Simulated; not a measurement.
# Which line is the isotropic one? ⁷Li in LiMnPO₄

LiMnPO₄, orthorhombic, space group Fdd2 (No. 43). Each Mn ion has spin 5/2; the little of its spin density that sits at the other nuclei shifts their NMR lines. That density was computed with PBEsol (U = 3.9 eV on Mn), relaxed atoms and all moments parallel, and scaled down to the polarisation that a field gives above the ordering temperature, as S(S + 1)/(T − θ), with θ set to zero, which leaves the size of the shifts rough. The spread of the sidebands comes from the dipole fields of the ions. The spectra are drawn for 7.05 T (116.7 MHz) and 320 K, with lines of a set width; real ones are often much broader and then run together.

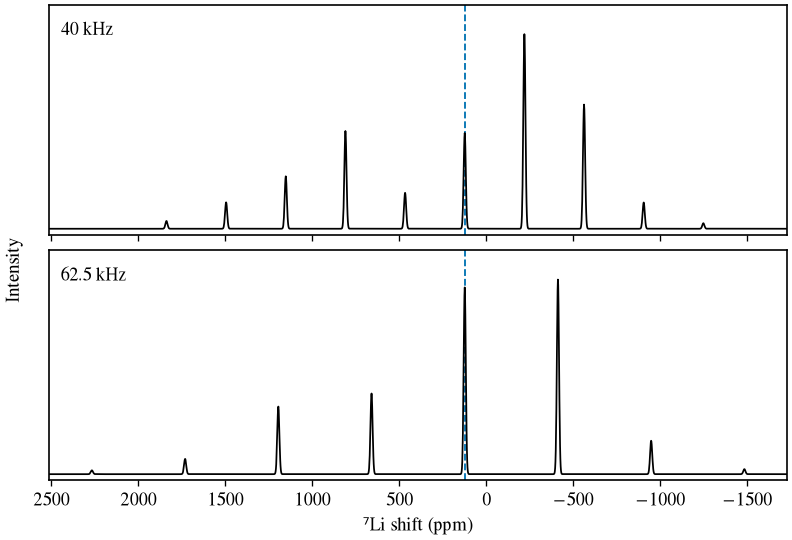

The isotropic line stands at 124 ppm (dashed) in both spectra. All others are sidebands, 343 ppm apart at 40 kHz and 536 ppm at 62.5 kHz, so they move when the rate changes and give themselves away. At 40 kHz a sideband is even stronger than the isotropic line. Orbital shifts and those from an anisotropic g aren't included. Quadrupolar couplings are left out too. NMR of LiMnPO₄ has been measured on another structure (Pnma).

The run (SCF and fields at the nuclei, PBEsol+U, spin-polarised, LiMnPO4, 14 atoms, k-mesh 5×5×5, cutoff 420 eV) took 12 s on 4 threads of Intel Xeon 6975P-C (Granite Rapids), shared host.
